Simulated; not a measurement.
# Band structure of GaSe

A single layer of GaSe with a hexagonal cell, 4.8 Å from its lowest to its highest nuclei, a = 3.742 Å in the plane. These bands were computed with LDA and spin–orbit coupling (a plane-wave cutoff of 420 eV and 12 × 12 × 1 k-points). Dots are the computed points. Zero is the top of the valence band.

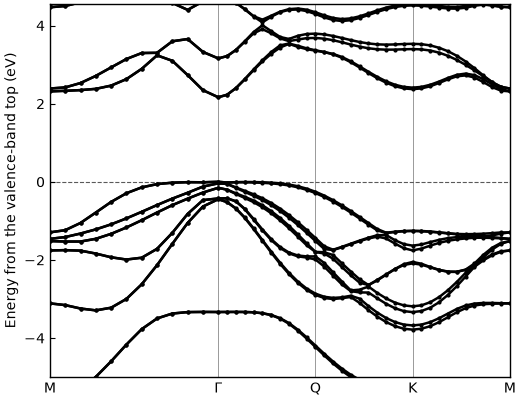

Both band edges lie at Γ on this path. The gap is 2.16 eV and direct on this path, to within 0.01 eV. Another maximum, between Γ and Q (about 27 % of the way from Γ), lies only 5 meV lower. LDA as a rule gives too small a gap, so the measured one is probably larger.

| point | highest filled (eV) | lowest empty (eV) | difference (eV) |
| --- | --- | --- | --- |
| M | −1.29 | 2.31 | 3.61 |
| Γ | 0.00 | 2.16 | 2.16 |
| Q | −0.26 | 3.36 | 3.61 |
| K | −1.25 | 2.37 | 3.62 |

Measured cost: 2.2 min on 4 threads of Intel Xeon at 2.50GHz (Skylake/Cascade Lake), shared host (SCF and bands, LDA, spin-orbit, GaSe, 4 atoms, k-mesh 12×12×1, cutoff 420 eV).
